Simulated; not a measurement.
# From LDA to G0W0: In2O3 (R-3c)

How far does one-shot GW move the LDA gap of In2O3 (R-3c)?

Method: LDA, then G0W0 on it, plane waves, PAW.

**The experiments to reproduce.**

- Gap 3.08 eV: optical gap from linear extrapolation of the absorption edge; UV-visible absorption, Tauc-type extrapolation; powder (hydrothermally grown microspheres, annealed at 400 C) (“Fabrication and performance enhancement of an In2O3/BiVO4 heterojunction for N-butanol gas sensing applications”, 2024, pmc:11650617).

### 1. Set-up

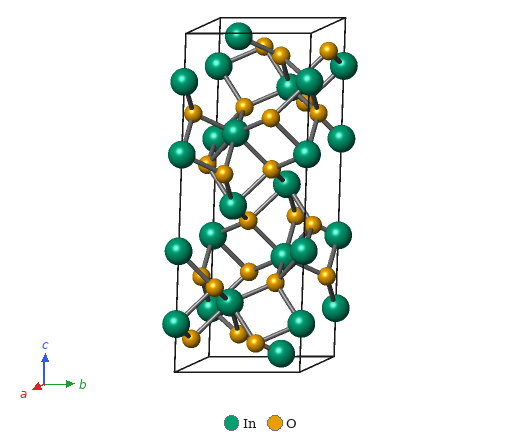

The starting structure, seen slightly off an axis (indium teal, oxygen orange). This picture shows the conventional cell, with its axes. Some periodic images of atoms are drawn too.

The cell and positions come from the Crystallography Open Database and are kept as given unless a step says otherwise. This is not the form that In2O3 usually takes at ambient conditions. The default PAW set here is soft_2. Its files were made with PBE.

### 2. Bands along the symmetry lines

Levels along a band path and on the mesh show where this functional puts the band edges.

This step: DFT, LDA, plane waves, PAW.

input.yaml

```yaml
crystal:
  lattice:
    - [2.7435, 1.5839604635, 4.8366666667]
    - [-2.7435, 1.5839604635, 4.8366666667]
    - [0.0, -3.167920927, 4.8366666667]
  atoms:
    - { symbol: In, position: [0.35731, 0.35731, 0.35731] }
    - { symbol: In, position: [0.14269, 0.14269, 0.14269] }
    - { symbol: In, position: [0.64269, 0.64269, 0.64269] }
    - { symbol: In, position: [0.85731, 0.85731, 0.85731] }
    - { symbol: O, position: [0.548, 0.952, 0.25] }
    - { symbol: O, position: [0.25, 0.548, 0.952] }
    - { symbol: O, position: [0.952, 0.25, 0.548] }
    - { symbol: O, position: [0.452, 0.048, 0.75] }
    - { symbol: O, position: [0.75, 0.452, 0.048] }
    - { symbol: O, position: [0.048, 0.75, 0.452] }
kpoints:
  mp_grid: { grid: [6, 6, 6] }
  band_path:
    path:
      - [[0.0, 0.0, 0.0], [0.5, 0.5, 0.5], [0.76183349, 0.23816651, 0.5]]
      - [[0.5, -0.23816651, 0.23816651], [0.5, 0.0, 0.0], [0.0, 0.0, 0.0], [0.36908326, -0.36908326, 0.0]]
      - [[0.63091674, 0.0, 0.36908326], [0.5, 0.0, 0.5], [0.0, 0.0, 0.0]]
    npoints: 10
hamiltonian:
  xc: lda
scf:
  occupations: { method: fermi_dirac, width: 0.02 }
  n_extra_bands: 7
output:
  eigenvalues: true
  forces: true
  stress: true
  write_density: true
  write_potential: true
  elf: true
  volumetric_format: npy
```

Run with:

```
dft run input.yaml --threads 3 --pin off --max-ram 64512MiB --backend cuda --events-out ev --progress --plain --runs-dir out --devices 1 --max-vram 24GiB  # rebuilt from the run's record
```

Numbers of over 12 decimals in the logs are rounded to 6 here.

Log:

```text
scf.n_extra_bands = 7 over 44 filled bands (N_el = 88.0): the run solves 51 bands
GPUs: using 1 of 1 available (devices: 1).
Engine: dft, x86_64-unknown-linux-gnu
Pseudopotentials: kind: paw
Pseudopotential: In, paw, valence charge 13, recommended cutoff 420 eV (normal), In.paw
Pseudopotential: O, paw, valence charge 6, recommended cutoff 420 eV (normal), O.paw
Functional definition: SPW92
  exchange = slater_x
  correlation = pw_c
device memory: the entry about to start is reckoned to put 2.9 GiB on a device that reports 72.6 GiB free (of which the cap on the GPU budget leaves the run 24.0 GiB)
GPU FFT provider: cuFFT
GPU libraries: cuBLAS 13.8.2, cuFFT 12.4.0, cuSOLVER 12.3.4
Crystal: 10 atoms, lattice volume = 126.109 Å³
Basis set: ecut = 420 eV, 2453 PW (Γ)
Bands: 51, of which v1, the nominal top of the filled ones, is band 44 counted from 1 (43 counted from 0)
Symmetry: 12 space group operations
Space group: R-3c (ITA 167), of the structure as read, at distance tolerance 5.0e-5 Å
k-points: 32 of 216
Non-local potential: In, projectors of the file, l = 0: 2, l = 1: 2, l = 2: 2, l = 3: 2
Non-local potential: O, projectors of the file, l = 0: 2, l = 1: 2, l = 2: 1
PAW form: soft (Blöchl's): semilocal exchange-correlation on the pseudo side does not see the compensation charge
PAW frozen core: In, regenerated for the run's functional, and the local potential with it (the file was generated under x = pbe(κ = 0.804, μ = 0.219515), c = pbe(β = 0.066725))
PAW frozen core: O, regenerated for the run's functional, and the local potential with it (the file was generated under x = pbe(κ = 0.804, μ = 0.219515), c = pbe(β = 0.066725))
PAW one-centre angular grid: In, 590 points (default); XC on 64 Gauss nodes
PAW one-centre angular grid: O, 110 points (default); XC on 64 Gauss nodes
Initial density: superposition of atomic densities (neutral atoms: chi_scale 0, normalization atom), corrected by the library's trained network
Initial wavefunctions: pseudopotential atomic-orbital guess
GPU buffer pool allocated for 64000 grid points (all kernels)
GPU transforms: local potential and band sums: pruned to the plane-wave sphere, on 40×40×40
Functional: x = slater, c = lda
SCF iter   1: F=—  HF=-25161.461369 eV  |F-HF|=—  |Δ(HF+E_count)|=         —  Δρ=1.99e-2  dr2=4.22e-1  ethr=1.77e-3  ⟨swp⟩=7.3  Hψ=6122  notcnv=0
preconditioner: auto → Resta (q_TF=auto, 2.569 Å⁻¹)  ε∞=5.2  [insulator: Δε(μ)=0.990 eV  Ē_g=15.058 eV  σ=0.020 eV  W_gap=1.00  n_scr=32 (ndim 8)  ℏωp=31.0 eV  f_vac=0.019  D(μ)=0.00/eV (n_scr^D=0)  ε∞_Penn≈5.2]
SCF iter   2: F=—  HF=-25161.344524 eV  |F-HF|=—  |Δ(HF+E_count)|=   1.17e-1  Δρ=5.36e-3  dr2=1.60e-2  ethr=4.79e-4  ⟨swp⟩=2.1  Hψ=2552  notcnv=0  defer=32
SCF iter   3: F=—  HF=-25161.339113 eV  |F-HF|=—  |Δ(HF+E_count)|=   5.41e-3  Δρ=2.18e-3  dr2=3.83e-3  ethr=1.82e-5  ⟨swp⟩=2.3  Hψ=3010  notcnv=0  defer=32
SCF iter   4: F=—  HF=-25161.337995 eV  |F-HF|=—  |Δ(HF+E_count)|=   1.12e-3  Δρ=4.53e-4  dr2=1.88e-4  ethr=4.35e-6  ⟨swp⟩=2.1  Hψ=2890  notcnv=0  defer=32
SCF iter   5: F=—  HF=-25161.337668 eV  |F-HF|=—  |Δ(HF+E_count)|=   3.27e-4  Δρ=8.08e-5  dr2=8.23e-6  ethr=2.13e-7  ⟨swp⟩=1.9  Hψ=2418  notcnv=0  defer=32
SCF iter   6: F=—  HF=-25161.337886 eV  |F-HF|=—  |Δ(HF+E_count)|=   2.18e-4  Δρ=1.86e-5  dr2=4.85e-7  ethr=9.35e-9  ⟨swp⟩=2.8  Hψ=2986  notcnv=0  defer=32
SCF iter   7: F=-25161.337886 eV  HF=-25161.337886 eV  |F-HF|=8.77e-9  |Δ(HF+E_count)|=   4.28e-8  Δρ=3.87e-6  dr2=2.06e-8  ethr=1.14e-10  ⟨swp⟩=15.7  Hψ=12096  notcnv=0
SCF 1 converged in 7 iterations: F = -25161.337886 eV  dr2 = 2.06e-8
  greatest PAW one-centre occupation: 0.991 electrons in one spin orbital (limit 2), on the In atom at site 2 (counted from 0), in its partial waves of l = 2
device memory: the entry about to start is reckoned to put 6.6 GiB on a device that reports 72.4 GiB free (of which the cap on the GPU budget leaves the run 24.0 GiB)
NSCF: frozen V_eff on 73 k-points, pencils in batches of 32, up to order 228
SCF converged after 7 iterations
Free energy (F): -25161.337886 eV
Harris-Foulkes:  -25161.337886 eV  (|F-HF|=8.77e-9)
Internal energy: -25161.337886 eV  (E = F + TS)
E sigma→0 (E₀):  -25161.337886 eV
Fermi energy:    9.206286 eV
--- Per-component energies (eV) ---
  E_band       = 10.452158
  E_kinetic    = 2029.144305
  E_local      = -5865.967819  (includes V_loc(G=0)·N_el)
  E_nonlocal   = 1796.941415
  E_hartree    = 2238.386076
  E_xc         = -1282.306273
  E_vxc        = -956.611166  (∫ρ·V_xc dr)
  E_paw        = -16968.160686  (= ΣΔE_a)
  E_vpaw       = -1469.836927  (= ΣTr[D̂ρ^β])
  E_aug_tail   = 0.014790  (compensation charges beyond the density's cutoff)
  E_ewald      = -7111.109369
  E_core_change = 1.719675  (= ΣΔE_core)
  E_smearing   = -0.000000  (= −TS)
  E_closure    = 0.000000  (closes the sum)
  Σ components = -25161.337886   (vs F -25161.337886, Δ=0.00e0)
--- Forces (eV/Å), atoms counted from 1 ---
  atom   1  In     0.00000000    -0.00000000    -0.09532004
  atom   2  In     0.00000000     0.00000000     0.09532004
  atom   3  In    -0.00000000     0.00000000     0.09532004
  atom   4  In    -0.00000000     0.00000000    -0.09532004
  atom   5  O     -0.16696253    -0.00000000    -0.00000000
  atom   6  O      0.08348126    -0.14459379    -0.00000000
  atom   7  O      0.08348126     0.14459379    -0.00000000
  atom   8  O      0.16696253     0.00000000     0.00000000
  atom   9  O     -0.08348126     0.14459379     0.00000000
  atom  10  O     -0.08348126    -0.14459379     0.00000000
  max |Σ_I F_I| component: 8.33e-17 eV/Å
--- Stress (GPa, compression-positive) ---
       -3.090668       0.000000      -0.000000
        0.000000      -3.090668       0.000000
       -0.000000      -0.000000      -3.416673
  P = ⅓ Tr σ = -3.1993 GPa (-31.993 kbar)
--- Band table (eV; the first three rows and the last of 32) ---
  k-point 0: bands = [... 40 lower, 8.3111, 8.3111, 8.5426, 8.5426, 9.7668, 13.9975, 14.6635, 15.7473, ... 3 higher]
  k-point 1: bands = [... 40 lower, 8.3161, 8.3810, 8.3840, 8.5328, 10.6584, 14.3118, 14.5266, 15.4689, ... 3 higher]
  k-point 2: bands = [... 40 lower, 7.9626, 8.0462, 8.4486, 8.5894, 12.0789, 14.3026, 14.4762, 14.7629, ... 3 higher]
  k-point 31: bands = [... 40 lower, 8.3939, 8.3939, 8.3939, 8.3939, 12.8987, 12.8987, 15.5981, 15.5981, ... 3 higher]
```

The job ended after 6.1 s (1 × NVIDIA H100 80GB HBM3 (shared by 3 runs) with 3 threads of AMD EPYC 7R13 (Zen 3), shared host; peak memory 0.99 GiB; 4.5 s of CPU time).

Numbers from this step:

```yaml
pressure: -3.199 GPa
filled_bands: 44
gap: 1.176 eV
valence_top_at: k = (0.300, 0.000, 0.000)
conduction_bottom_at: Γ
least_direct_gap: 1.224 eV
```

Over mesh and path the gap is 1.176 eV, from k = (0.300, 0.000, 0.000) to k = Γ. The least direct gap found is 1.224 eV, at k = Γ. On the 6×6×6 mesh alone the same run gives 1.177 eV, so that mesh misses an edge of LDA: 1.177 − 1.176 = +0.001 eV.

The electronic bands at the labelled points (eV, zero at the top of the highest nominally filled band):

```csv
point,band 41,band 42,band 43,band 44,band 45,band 46,band 47,band 48
Γ,-0.28,-0.28,-0.05,-0.05,1.18,5.41,6.07,7.16
T,-0.20,-0.20,-0.20,-0.20,4.31,4.31,7.01,7.01
H2,-0.35,-0.35,-0.16,-0.16,5.46,5.46,5.78,5.78
jump to H0,-0.35,-0.35,-0.16,-0.16,5.46,5.46,5.78,5.78
L,-0.78,-0.78,-0.07,-0.07,4.86,4.86,5.72,5.72
Γ,-0.28,-0.28,-0.05,-0.05,1.18,5.41,6.07,7.16
S0,-0.46,-0.27,-0.22,-0.07,5.18,5.40,5.62,6.07
jump to S2,-0.46,-0.27,-0.22,-0.07,5.18,5.40,5.62,6.07
F,-0.56,-0.35,-0.09,-0.04,5.08,5.39,6.33,6.43
Γ,-0.28,-0.28,-0.05,-0.05,1.18,5.41,6.07,7.16
```

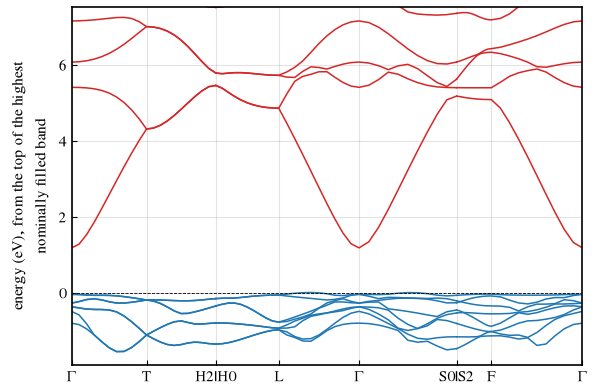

Electronic bands along the path; lines of filled and empty bands in two colours.

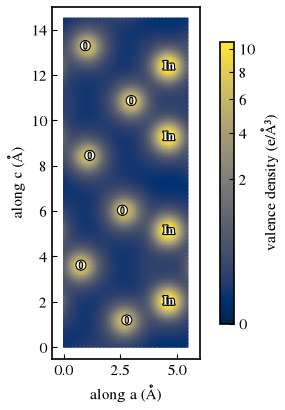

Valence density in the ac plane of the conventional cell at fractional y = 0.333, with atoms of In and O within 0.2 Å of it. It is the smooth field of the valence electrons, not physical close to the nuclei. The map starts off the cell's origin, so that atoms lie inside it. The colour scale is stretched toward low values.

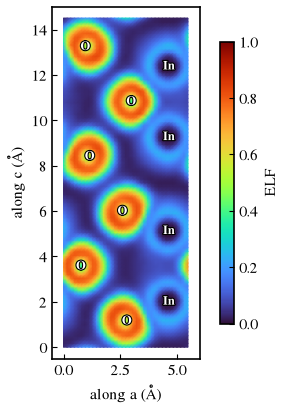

ELF in the ac plane of the conventional cell at fractional y = 0.333, with atoms of In and O within 0.2 Å of it. It is the smooth field of the valence electrons, not physical close to the nuclei. The map starts off the cell's origin, so that atoms lie inside it.

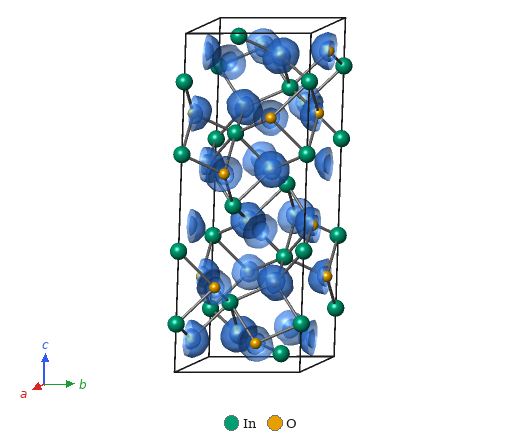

Surface of ELF = 0.75.

(Continued in part 2 of 3.)

[Paths, hosts, dates, memory and timing lines, banners, echoed tables and standing remarks are left out of the program output.]

[Logs are printed without paths, hosts, clocks, repeated set-up lines and the standing remarks that a program may print on its own settings, such as how far it seeks lower states.]

[Runs of the session that timed out or met a known fault of the program may be left out.]

[Cells called generated may have been cut or substituted from an entry of the Crystallography Open Database or the Materials Project.]

[Hosts, paths, dates, database ids (printed as entryN), source tags and the programs' standing remarks are cut or masked in the printed files.]

[Where an RPA ε∞ is given, it is that of the G0W0 mesh and is not shown converged in it. Names of k-points follow the symmetry that the program found, which can be lower than the space group named. Band edges on a path are those of the sampled points; other points can move an edge, and change direct to indirect where valleys lie close.]

[Hybrid gaps are those of their k-mesh and are not shown converged in it.]
